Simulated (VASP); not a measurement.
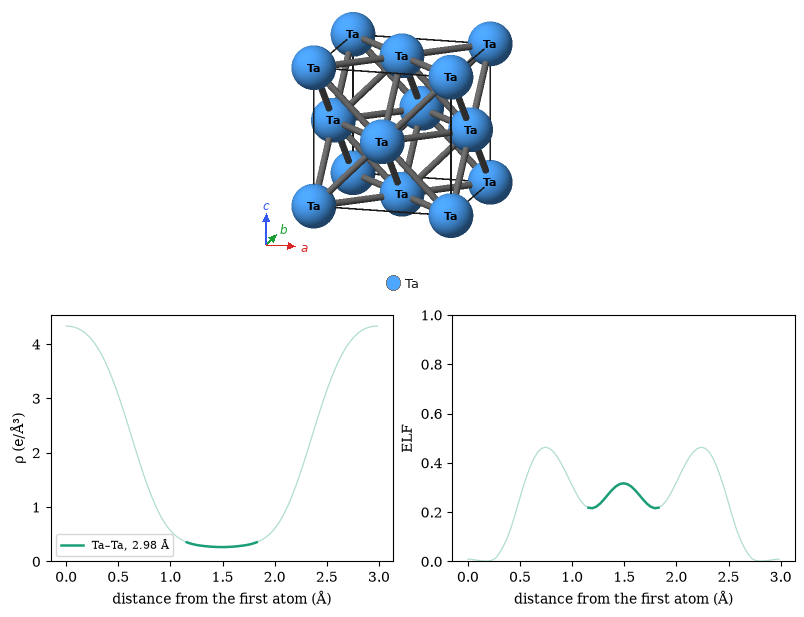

*Ta. Valence electron density and electron localisation function along straight lines between neighbouring atoms. Thin, pale parts lie inside the atomic spheres. The structure is drawn too.*

Space group Fm-3m; computed pressure about −6 GPa in this cell.

Theory: Kohn-Sham DFT of a periodic cell, PBEsol, VASP PAW PBE potentials, recommended, release 54 in VASP.

Core electrons are frozen (PAW), and the valence fields are smoothed inside the atomic spheres.

```cif
data_structure
_symmetry_space_group_name_H-M 'P 1'
_symmetry_Int_Tables_number 1
_cell_length_a 4.2200
_cell_length_b 4.2200
_cell_length_c 4.2200
_cell_angle_alpha 90.000
_cell_angle_beta 90.000
_cell_angle_gamma 90.000
_cell_volume 75.15
loop_
_atom_site_label
_atom_site_type_symbol
_atom_site_fract_x
_atom_site_fract_y
_atom_site_fract_z
_atom_site_occupancy
Ta1 Ta 0.00000 0.00000 0.00000 1
Ta2 Ta 0.50000 0.50000 0.00000 1
Ta3 Ta 0.50000 0.00000 0.50000 1
Ta4 Ta 0.00000 0.50000 0.50000 1
```

> What can be read from the curves?

Ta–Ta (2.98 Å): the density is about 0.27 e/Å³ at the midpoint; the ELF is about 0.30 at the midpoint.

Time and hardware: the PBEsol single point behind this took 5.9 s (wall time) on one MPI rank of Intel Xeon 6975P-C (Granite Rapids). Launch command: `mpirun -np 1 vasp_std > vasp.out`. The host was shared with other jobs.
